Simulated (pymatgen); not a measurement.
# Powder pattern of NiI₂

NiI₂, trigonal, space group R3̄m (No. 166), a = 3.892 Å and c = 19.634 Å. This is a computed pattern, not a measured one: kinematic X-ray intensities for Cu Kα radiation (1.5418 Å) from 5° to 65°, with the atoms at rest and neutral spherical atoms. Lines under 1 % of the strongest are left out.

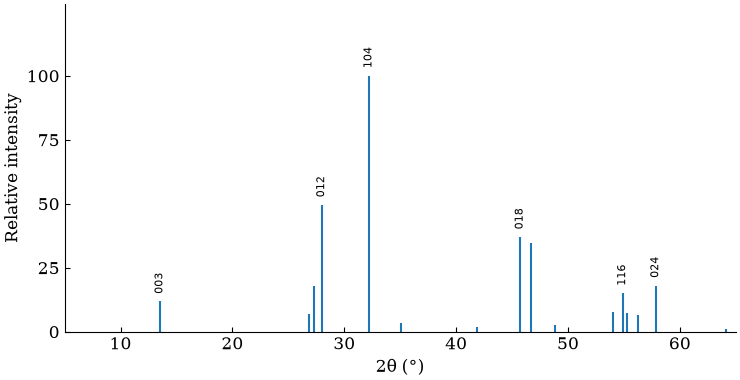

(104) dominates at 2θ = 32.22° (d = 2.779 Å). The next strongest, (012) at 27.99°, reaches 50 % of it. Towards low angles the pattern ends with (003) at 13.53°, from planes 6.545 Å apart. The lines (003), (006) and (0 0 12) are orders of reflection by the same planes, stacked along the long c axis.

Cost of the run (pymatgen, X-ray powder pattern, NiI2): 1.3 s of wall time on 1 thread of Arm Neoverse V2, shared host.
